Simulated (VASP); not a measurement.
# Interstitial B in a supercell of Ta2N, part 5 of 5

Aim: the formation energy and local structure of interstitial B in Ta2N. The start is a computed cell from the Materials Project.

VASP 6.6.1, plane waves and PAW; the level of theory is named at each step.

So far. Step 6 (Reference Ta): The run ended after 3 ionic steps, 0.000 eV below its first step, once forces and stress met EDIFFG = -0.02. Step 6 (Reference Ta): Energy at zero smearing: -11.86709 eV.

## 7. Relaxing the defect (continued)

Level of this step: PBE; plane waves and PAW (Ta, N, B) (VASP).

Step by step:

```
step  energy less that of the first step (eV)  largest force (eV/Å)
   1                                   0.0000                1.8834
   2                                  -0.2826                0.6977
   3                                  -0.3028                0.4311
   4                                  -0.3644                0.3037
   5                                  -0.3783                0.3168
   6                                  -0.4016                0.0766
   7                                  -0.4031                0.0899
   8                                  -0.4065                0.0374
   9                                  -0.4067                0.0529
  10                                  -0.4073                0.0156
```

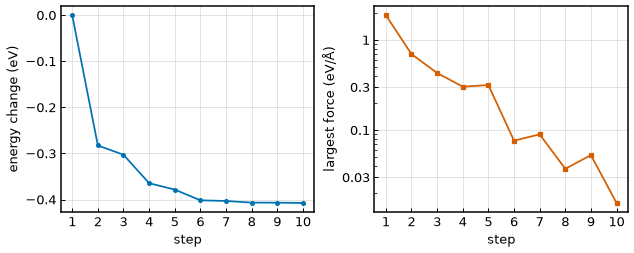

Energy and largest force along the relaxation.

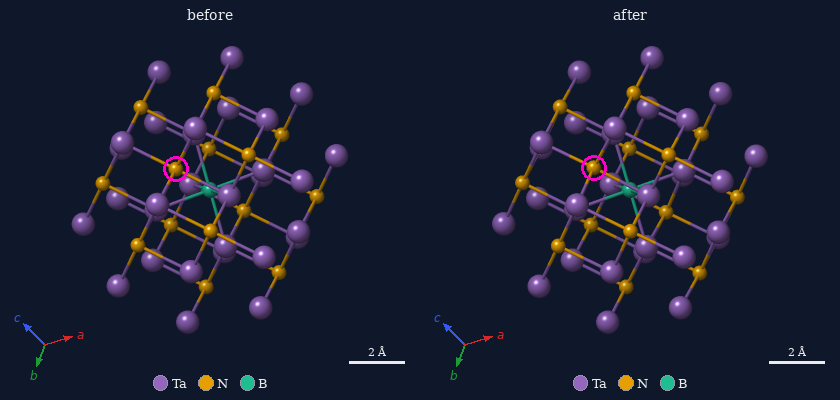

Before and after: the atoms that start within 5 Å of the centre. N25, which moves most, is ringed if it is among them.

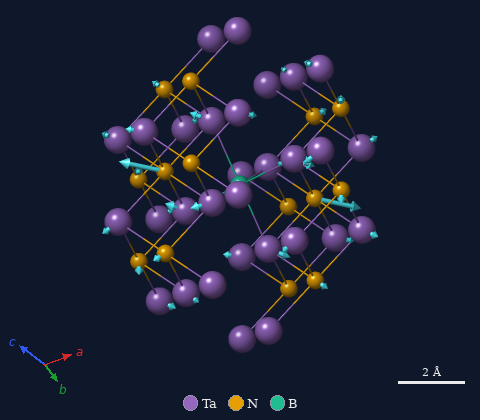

Displacements in the relaxation near the centre, exaggerated; the longest in the cell stands for 0.16 Å.

The atoms that moved most (Å):

| atom | dx | dy | dz | length |
| --- | --- | --- | --- | --- |
| N25 | -0.007 | 0.004 | -0.159 | 0.159 |
| N26 | 0.007 | -0.004 | 0.159 | 0.159 |
| Ta11 | -0.011 | 0.006 | -0.047 | 0.049 |
| Ta24 | 0.011 | -0.006 | 0.047 | 0.049 |
| Ta10 | -0.001 | -0.018 | -0.042 | 0.046 |
| Ta13 | 0.001 | 0.018 | 0.042 | 0.046 |
| Ta1 | 0.015 | 0.010 | -0.042 | 0.046 |
| Ta22 | -0.015 | -0.010 | 0.042 | 0.046 |

Final coordinates:

```cif
data_structure
_symmetry_space_group_name_H-M 'P 1'
_symmetry_Int_Tables_number 1
_cell_length_a 7.2406
_cell_length_b 7.2406
_cell_length_c 17.2446
_cell_angle_alpha 124.126
_cell_angle_beta 124.126
_cell_angle_gamma 96.271
_cell_volume 486.71
loop_
_atom_site_label
_atom_site_type_symbol
_atom_site_fract_x
_atom_site_fract_y
_atom_site_fract_z
_atom_site_occupancy
Ta1 Ta 0.45822 0.29304 0.16845 1
Ta2 Ta 0.96749 0.79815 0.16873 1
Ta3 Ta 0.96194 0.29591 0.33394 1
Ta4 Ta 0.46551 0.79759 0.33510 1
Ta5 Ta 0.46248 0.29513 0.50071 1
Ta6 Ta 0.96034 0.79300 0.49929 1
Ta7 Ta 0.96011 0.29407 0.66606 1
Ta8 Ta 0.46020 0.79229 0.66490 1
Ta9 Ta 0.46130 0.29195 0.83127 1
Ta10 Ta 0.95287 0.78770 0.83155 1
Ta11 Ta 0.95692 0.28792 0.00000 1
Ta12 Ta 0.46387 0.79700 0.00000 1
Ta13 Ta 0.54713 0.71230 0.16845 1
Ta14 Ta 0.03870 0.20805 0.16873 1
Ta15 Ta 0.03980 0.70771 0.33510 1
Ta16 Ta 0.53989 0.20593 0.33394 1
Ta17 Ta 0.53966 0.70700 0.50071 1
Ta18 Ta 0.03752 0.20487 0.49929 1
Ta19 Ta 0.03449 0.70241 0.66490 1
Ta20 Ta 0.53806 0.20409 0.66606 1
Ta21 Ta 0.53251 0.70185 0.83127 1
Ta22 Ta 0.04178 0.20696 0.83155 1
Ta23 Ta 0.03613 0.70300 0.00000 1
Ta24 Ta 0.54308 0.21208 0.00000 1
N25 N 0.98431 0.98277 0.00000 1
N26 N 0.51569 0.51723 0.00000 1
N27 N 0.50047 0.00047 0.16698 1
N28 N 0.00561 0.50561 0.17041 1
N29 N 0.00629 0.00513 0.33546 1
N30 N 0.50008 0.50124 0.33546 1
N31 N 0.49724 0.99724 0.49816 1
N32 N 0.00276 0.50276 0.50184 1
N33 N 0.99992 0.99876 0.66454 1
N34 N 0.49371 0.49487 0.66454 1
N35 N 0.49439 0.99439 0.82959 1
N36 N 0.99953 0.49953 0.83302 1
B37 B 0.25000 0.25000 0.00000 1
```

This step gave:

| Item | Value |
| --- | --- |
| electronic cycles | 79 |
| electrons | 183 |
| free energy (TOTEN) | -420.0041 eV |
| energy at zero smearing | -420.0064 eV |
| Fermi energy | 7.909 eV |

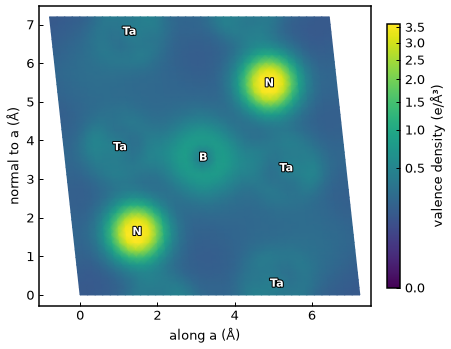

Valence density in the ab plane at fractional z = 0.000, through the centre, with atoms of Ta and N and B within 0.45 Å of it. It is the smooth field of the valence electrons, not physical close to the nuclei. The colour scale is stretched toward low values.

The run ended after 10 ionic steps, 0.407 eV below its first step, once the forces on the free atoms met EDIFFG = -0.03.

B is held at its start by the symmetry kept, and its nearest atoms are 6 Ta at 2.17 to 2.19 Å.

## 8. Putting the energies together

This step: point defect, PBE; plane waves and PAW (VASP 6.6.1).

Derived from the runs above.

This step gave:

| Quantity | Value |
| --- | --- |
| formation energy of the neutral defect | 0.8189 eV |
| host formation enthalpy | -0.8212 eV/atom |

Formation energy:

| formation energy (eV) | largest move (Å) |
| --- | --- |
| 0.8189 | 0.1593 |

The formation energy is the energy of the relaxed defect cell less that of the perfect cell, with each removed atom booked to its reference and each added atom taken from it.

References, in eV an atom: B -6.705 (crystal R-3m), N -8.312 (N2 molecule) and Ta -11.867 (crystal Im-3m). They were run at the supercell's cutoff and functional, without U, and count both elements from their own phases.

## 9. Defect, other settings

This step: PBE; plane waves and PAW (Ta, N, B) (VASP 6.6.1).

The run is repeated with some settings moved, to see what they change.

INCAR

```
SYSTEM = Ta24BN12
PREC = Normal
ENCUT = 400
EDIFF = 1E-05
NELM = 120
ISMEAR = -5
SIGMA = 0.01
LREAL = Auto
ALGO = Fast
GGA = PE
NBANDS = 120
LASPH = .TRUE.
LORBIT = 11
LWAVE = .FALSE.
LCHARG = .FALSE.
KPAR = 4
ISYM = 0
```

POSCAR

```
Ta24BN12
1.0
   -4.6697912147      2.6961052148      4.8321677072
    4.6697912147     -2.6961052148      4.8321677072
    4.6697912145      8.0883156444    -14.4965031216
Ta N B
24 12 1
Direct
    0.4582157504      0.2930448638      0.1684487137
    0.9674931598      0.7981456941      0.1687303528
    0.9619427179      0.2959064012      0.3339441044
    0.4655055457      0.7975928617      0.3351002285
    0.4624750163      0.2951330425      0.5007124043
    0.9603378035      0.7929958298      0.4992875957
    0.9601103946      0.2940740780      0.6660558956
    0.4602048502      0.7922921663      0.6648997715
    0.4613021113      0.2919546456      0.8312696472
    0.9528696194      0.7876987328      0.8315512863
    0.9569222735      0.2879161298      0.0000000000
    0.4638735013      0.7970018323      0.0000000000
    0.5471303806      0.7123012672      0.1684487137
    0.0386978887      0.2080453544      0.1687303528
    0.0397951498      0.7077078337      0.3351002285
    0.5398896054      0.2059259220      0.3339441044
    0.5396621965      0.7070041702      0.5007124043
    0.0375249837      0.2048669575      0.4992875957
    0.0344944543      0.7024071383      0.6648997715
    0.5380572821      0.2040935988      0.6660558956
    0.5325068402      0.7018543059      0.8312696472
    0.0417842496      0.2069551362      0.8315512863
    0.0361264987      0.7029981677      0.0000000000
    0.5430777265      0.2120838702      0.0000000000
    0.9843107490      0.9827675537      0.0000000000
    0.5156892510      0.5172324463      0.0000000000
    0.5004720786      0.0004720786      0.1669813891
    0.0056149697      0.5056149697      0.1704099831
    0.0062945260      0.0051297517      0.3354576234
    0.5000783542      0.5012431286      0.3354576234
    0.4972443255      0.9972443255      0.4981628837
    0.0027556745      0.5027556745      0.5018371163
    0.9999216458      0.9987568714      0.6645423766
    0.4937054740      0.4948702483      0.6645423766
    0.4943850303      0.9943850303      0.8295900169
    0.9995279214      0.4995279214      0.8330186109
    0.2500000000      0.2500000000      0.0000000000
```

KPOINTS

```
Automatic mesh
0
Monkhorst-Pack
5 5 5
0 0 0
```

Potentials, in the order of the species: Ta, N and B (PBE family, release 64).

Launch:

```console
$ mpirun -np 4 vasp_std
```

The program printed:

```text
[... set-up lines as in an earlier step ...]
 entering main loop
       N       E                     dE             d eps       ncg     rms          rms(c)
DAV:   1     0.556930706499E+03    0.55693E+03   -0.70792E+04 15120   0.110E+03
DAV:   2    -0.383109701426E+03   -0.94004E+03   -0.90692E+03 19504   0.237E+02
DAV:   3    -0.462187689720E+03   -0.79078E+02   -0.76875E+02 20016   0.658E+01
DAV:   4    -0.464737834757E+03   -0.25501E+01   -0.24984E+01 19856   0.115E+01
[...]
RMM:  15    -0.420006401883E+03    0.42004E-04   -0.35671E-04 19422   0.393E-02    0.319E-02
RMM:  16    -0.420006373872E+03    0.28011E-04   -0.20389E-04 19184   0.265E-02    0.477E-03
RMM:  17    -0.420006375477E+03   -0.16047E-05   -0.36776E-05 14041   0.132E-02
   1 F= -.42000638E+03 E0= -.42000638E+03  d E =0.000000E+00
 -----------------------------------------------------------------------------
|                                                                             |
|           W    W    AA    RRRRR   N    N  II  N    N   GGGG   !!!           |
|           W    W   A  A   R    R  NN   N  II  NN   N  G    G  !!!           |
|           W    W  A    A  R    R  N N  N  II  N N  N  G       !!!           |
|           W WW W  AAAAAA  RRRRR   N  N N  II  N  N N  G  GGG   !            |
|           WW  WW  A    A  R   R   N   NN  II  N   NN  G    G                |
|           W    W  A    A  R    R  N    N  II  N    N   GGGG   !!!           |
|                                                                             |
|     Tetrahedron method does not include variations of the Fermi             |
|     occupations, so forces and stress will be inaccurate. We suggest        |
|     using a different smearing scheme ISMEAR = 1 or 2 for metals in         |
|     relaxations.                                                            |
|                                                                             |
 -----------------------------------------------------------------------------
```

The job ended after 16 min (4 MPI ranks of Intel Xeon Platinum 8259CL at 2.50GHz (Skylake/Cascade Lake), shared host; peak memory 5.7 GiB).

The run was stopped at its time limit, and its numbers are not used.

## 10. Outcome

```json
{
 "formation energy at charge 0": "0.819 eV",
 "host formation enthalpy": "-0.821 eV/atom"
}
```

Interstitial B costs 0.82 eV at the one site run, which need not be the lowest, with every exchanged atom at the energy of its element. B is held at its start by the symmetry kept, and its nearest atoms are 6 Ta at 2.17 to 2.19 Å. With metallic smearing the value can move by tenths of an eV with the k mesh. The supercell of 36 atoms is small, so interactions between images remain.

[Lines on the potential files, build, host, timing and source positions are cut from VASP's logs without a mark.]

[Logs are printed without paths, hosts, clocks, repeated set-up lines and the standing remarks that a program may print on its own settings, such as how far it seeks lower states.]

[Hosts, paths, dates, database ids (printed as entryN), source tags and the programs' standing remarks are cut or masked in the printed files.]

[Runs that stopped without an error message from VASP are left out.]

[In band tables of VASP the shares of atoms and orbitals are scaled to a sum of 1 inside the atoms' spheres.]
